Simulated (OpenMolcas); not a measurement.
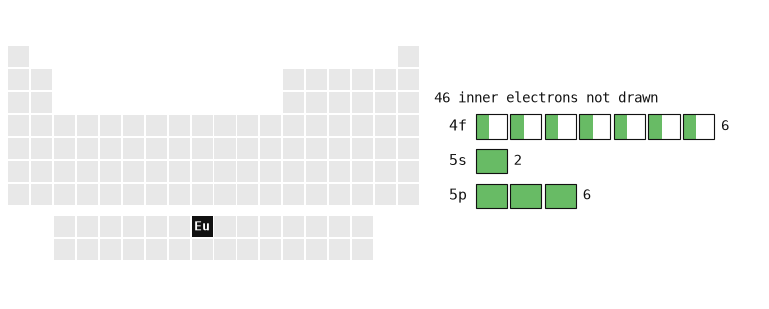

Left, the place of europium in the periodic table; right, the outer shells of the leading configuration of the lowest level: a box for each of the 2l + 1 orbitals, shaded by the share of the shell that is filled, with the electron count at the right.

## Multiconfigurational calculation for Eu³⁺ (part 1 of 2)

Eu³⁺, among 6 point charges of −1 e at 2.21 Å, trigonal prism (D3h), axial distortion 1.15, whose field is part of the energies. Computed at this level: state-averaged CASSCF, active space 6 electrons in the shell 4f, basis ANO-RCC-VDZP, DKH2 scalar Hamiltonian, spin-orbit coupling by RASSI with atomic mean-field integrals (OpenMolcas).

**Log (extracts)**
```
--- SEWARD ---
Basis set label: EU.ANO-RCC...7S6P4D2F1G.

      Electronic valence basis set:
      ------------------
      Associated Effective Charge  63.000000 au
      Associated Actual Charge     63.000000 au
      Nuclear Model: Point charge

      Shell  nPrim  nBasis  Cartesian Spherical Contaminant
         s      25       7        X
         p      22       6        X
         d      15       4                 X
         f      11       2                 X
         g       4       1                 X
                  Relativistic Douglas-Kroll-Hess integrals:
                    - DKH order of Hamiltonian: 2
                    - DKH order of Properties : 0
                  Atomic mean-field integrals
--- RASSCF ---
Wave function specifications:
      -----------------------------

      Number of closed shell electrons          54
      Number of electrons in active shells       6
      Max number of holes in RAS1 space          0
      Max nr of electrons in RAS3 space          0
      Number of inactive orbitals               27
      Number of active orbitals                  7
      Number of secondary orbitals              34
      Spin quantum number                      3.0
      State symmetry                             1
Orbital specifications:
      -----------------------

      Symmetry species                           1
                                                 a
      Frozen orbitals                            0
      Inactive orbitals                         27
      Active orbitals                            7
      RAS1 orbitals                              0
      RAS2 orbitals                              7
      RAS3 orbitals                              0
      Secondary orbitals                        34
      Deleted orbitals                           0
      Number of basis functions                 68
      Number of CSFs                             7
      Number of root(s) required                 7
      Iter CI   SX   CI       RASSCF       Energy    max ROT     max BLB   max BLB  Level Ln srch  Step   QN
          iter iter root      energy       change     param      element    value   shift minimum  type update
 Nr of preliminary CI iterations:   1
      Total energies have been shifted. Add               -10000.00 au
        1   1    8    0  -837.67870415    0.00E+00  -9.44E-02   26  41 1 -3.02E-01*  0.00   0.00    SX    NO
        2   1    9    0  -837.78749845   -1.09E-01* -6.49E-02   21  50 1 -1.49E-01*  0.49   0.00    SX    NO
        3   1    8    0  -837.82686176   -3.94E-02* -3.47E-02   18  42 1  9.04E-02*  0.22   0.00    SX    NO
        4   1    8    0  -837.83462713   -7.77E-03* -2.36E-02   18  42 1 -5.07E-02*  0.37   0.00    SX    NO
        5   1    8    0  -837.83858675   -3.96E-03*  8.57E-03   18  42 1  3.36E-02*  0.27   0.62    QN   YES
        6   1    6    0  -837.84091128   -2.32E-03* -3.17E-04   18  42 1  1.39E-03*  0.31   1.02    QN   YES
        7   1    6    0  -837.84091402   -2.74E-06* -1.97E-04   26  43 1 -4.91E-04*  0.31   1.22    QN   YES
        8   1    5    0  -837.84091433   -3.10E-07*  7.99E-05   25  47 1  1.18E-04*  0.31   1.19    QN   YES
        9   1    5    0  -837.84091435   -2.75E-08* -3.70E-05   18  42 1 -2.55E-05   0.31   1.00    QN   YES
       10   1    3    0  -837.84091436   -1.37E-09  -6.50E-06   34  35 1  3.96E-06   0.31   0.91    QN   YES
      Convergence after 10 iterations
       11   1    3    0  -837.84091436   -8.91E-11  -6.50E-06   26  38 1 -8.90E-07   0.31   0.91    QN   YES
      Natural orbitals and occupation numbers for root  1
      sym 1:   1.000000   1.000000   1.000000   1.000000   1.000000   0.000000   1.000000
      Natural orbitals and occupation numbers for root  2
      sym 1:   1.000000  -0.000000   1.000000   1.000000   1.000000   1.000000   1.000000
      Natural orbitals and occupation numbers for root  3
      sym 1:   1.000000   1.000000   1.000000   1.000000   1.000000   1.000000   0.000000
::    RASSCF root number  1 Total energy: -10837.84149193
::    RASSCF root number  2 Total energy: -10837.84149193
::    RASSCF root number  3 Total energy: -10837.84132692
::    RASSCF root number  4 Total energy: -10837.84117126
::    RASSCF root number  5 Total energy: -10837.84041199
::    RASSCF root number  6 Total energy: -10837.84041199
::    RASSCF root number  7 Total energy: -10837.84009446
--- RASSCF ---
Wave function specifications:
      -----------------------------

      Number of closed shell electrons          54
      Number of electrons in active shells       6
      Max number of holes in RAS1 space          0
      Max nr of electrons in RAS3 space          0
      Number of inactive orbitals               27
      Number of active orbitals                  7
      Number of secondary orbitals              34
      Spin quantum number                      2.0
      State symmetry                             1
Orbital specifications:
      -----------------------

      Symmetry species                           1
                                                 a
      Frozen orbitals                            0
      Inactive orbitals                         27
      Active orbitals                            7
      RAS1 orbitals                              0
      RAS2 orbitals                              7
      RAS3 orbitals                              0
      Secondary orbitals                        34
      Deleted orbitals                           0
      Number of basis functions                 68
      Number of CSFs                           140
      Number of root(s) required               140
      Iter CI   SX   CI       RASSCF       Energy    max ROT     max BLB   max BLB  Level Ln srch  Step   QN
          iter iter root      energy       change     param      element    value   shift minimum  type update
 Nr of preliminary CI iterations:   1
        1   1    0    0-10837.61749565    0.00E+00   0.00E+00   31  56 1 -1.74E-02*  0.00   0.00    SX    NO
      Natural orbitals and occupation numbers for root  1
      sym 1:   0.785425   0.875708   0.913251   0.923813   0.913064   0.812735   0.776003
      Natural orbitals and occupation numbers for root  2
      sym 1:   0.913633   0.812736   0.785442   0.923814   0.912680   0.875707   0.775990
      Natural orbitals and occupation numbers for root  3
      sym 1:   0.951774   0.813848   0.818125   0.833810   0.818125   0.813848   0.950469
::    RASSCF root number  1 Total energy: -10837.73037531
::    RASSCF root number  2 Total energy: -10837.73037531
::    RASSCF root number  3 Total energy: -10837.73027100
::    RASSCF root number  4 Total energy: -10837.73011434
::    RASSCF root number  5 Total energy: -10837.73011434
::    RASSCF root number  6 Total energy: -10837.71490741
::    RASSCF root number  7 Total energy: -10837.71490741
::    RASSCF root number  8 Total energy: -10837.71477485
::    RASSCF root number  9 Total energy: -10837.71472273
::    RASSCF root number 10 Total energy: -10837.71472273
::    RASSCF root number 11 Total energy: -10837.71457398
::    RASSCF root number 12 Total energy: -10837.71457398
::    RASSCF root number 13 Total energy: -10837.71437617
::    RASSCF root number 14 Total energy: -10837.71432249
::    RASSCF root number 15 Total energy: -10837.71409159
::    RASSCF root number 16 Total energy: -10837.71409159
::    RASSCF root number 17 Total energy: -10837.71405899
::    RASSCF root number 18 Total energy: -10837.71405899
::    RASSCF root number 19 Total energy: -10837.71387102
::    RASSCF root number 20 Total energy: -10837.71387102
::    RASSCF root number 21 Total energy: -10837.71380242
::    RASSCF root number 22 Total energy: -10837.71380233
::    RASSCF root number 23 Total energy: -10837.70882522
::    RASSCF root number 24 Total energy: -10837.70878974
::    RASSCF root number 25 Total energy: -10837.70863799
::    RASSCF root number 26 Total energy: -10837.70863799
::    RASSCF root number 27 Total energy: -10837.70860570
::    RASSCF root number 28 Total energy: -10837.70860570
::    RASSCF root number 29 Total energy: -10837.70824632
::    RASSCF root number 30 Total energy: -10837.70824632
--- RASSCF ---
Wave function specifications:
      -----------------------------

      Number of closed shell electrons          54
      Number of electrons in active shells       6
      Max number of holes in RAS1 space          0
      Max nr of electrons in RAS3 space          0
      Number of inactive orbitals               27
      Number of active orbitals                  7
      Number of secondary orbitals              34
      Spin quantum number                      1.0
      State symmetry                             1
Orbital specifications:
      -----------------------

      Symmetry species                           1
                                                 a
      Frozen orbitals                            0
      Inactive orbitals                         27
      Active orbitals                            7
      RAS1 orbitals                              0
      RAS2 orbitals                              7
      RAS3 orbitals                              0
      Secondary orbitals                        34
      Deleted orbitals                           0
      Number of basis functions                 68
      Number of CSFs                           588
      Number of root(s) required               162
      Iter CI   SX   CI       RASSCF       Energy    max ROT     max BLB   max BLB  Level Ln srch  Step   QN
          iter iter root      energy       change     param      element    value   shift minimum  type update
 Nr of preliminary CI iterations:   1
        1   1    0    0-10837.60992125    0.00E+00   0.00E+00   31  56 1 -1.88E-02*  0.00   0.00    SX    NO
      Natural orbitals and occupation numbers for root  1
      sym 1:   0.869788   0.847096   0.867555   0.843737   0.867555   0.847096   0.857173
      Natural orbitals and occupation numbers for root  2
      sym 1:   0.875078   0.845125   0.869223   0.857450   0.860337   0.847845   0.844943
      Natural orbitals and occupation numbers for root  3
      sym 1:   0.875243   0.845183   0.860656   0.857466   0.868809   0.847771   0.844872
::    RASSCF root number  1 Total energy: -10837.63679193
::    RASSCF root number  2 Total energy: -10837.63679051
::    RASSCF root number  3 Total energy: -10837.63679051
::    RASSCF root number  4 Total energy: -10837.63156599
::    RASSCF root number  5 Total energy: -10837.63155240
::    RASSCF root number  6 Total energy: -10837.63155240
::    RASSCF root number  7 Total energy: -10837.63152018
::    RASSCF root number  8 Total energy: -10837.63152018
::    RASSCF root number  9 Total energy: -10837.63149865
::    RASSCF root number 10 Total energy: -10837.63141655
::    RASSCF root number 11 Total energy: -10837.63140551
::    RASSCF root number 12 Total energy: -10837.63140551
::    RASSCF root number 13 Total energy: -10837.63139863
::    RASSCF root number 14 Total energy: -10837.63139863
::    RASSCF root number 15 Total energy: -10837.63139676
::    RASSCF root number 16 Total energy: -10837.63138773
::    RASSCF root number 17 Total energy: -10837.63138773
::    RASSCF root number 18 Total energy: -10837.63138670
::    RASSCF root number 19 Total energy: -10837.63137677
::    RASSCF root number 20 Total energy: -10837.63137677
::    RASSCF root number 21 Total energy: -10837.63130582
::    RASSCF root number 22 Total energy: -10837.63130521
::    RASSCF root number 23 Total energy: -10837.63110285
::    RASSCF root number 24 Total energy: -10837.63110285
::    RASSCF root number 25 Total energy: -10837.63064312
::    RASSCF root number 26 Total energy: -10837.63064312
::    RASSCF root number 27 Total energy: -10837.62725246
::    RASSCF root number 28 Total energy: -10837.62721799
::    RASSCF root number 29 Total energy: -10837.62721799
::    RASSCF root number 30 Total energy: -10837.62714835
```

(Continued in part 2.) Outcome of the run: converged.

The OpenMolcas run behind this took 71 s on one thread (processor not recorded). The command was `OMP_NUM_THREADS=1 MOLCAS_MEM=2252 MOLCAS_PROJECT=a pymolcas a.inp > a.log`.
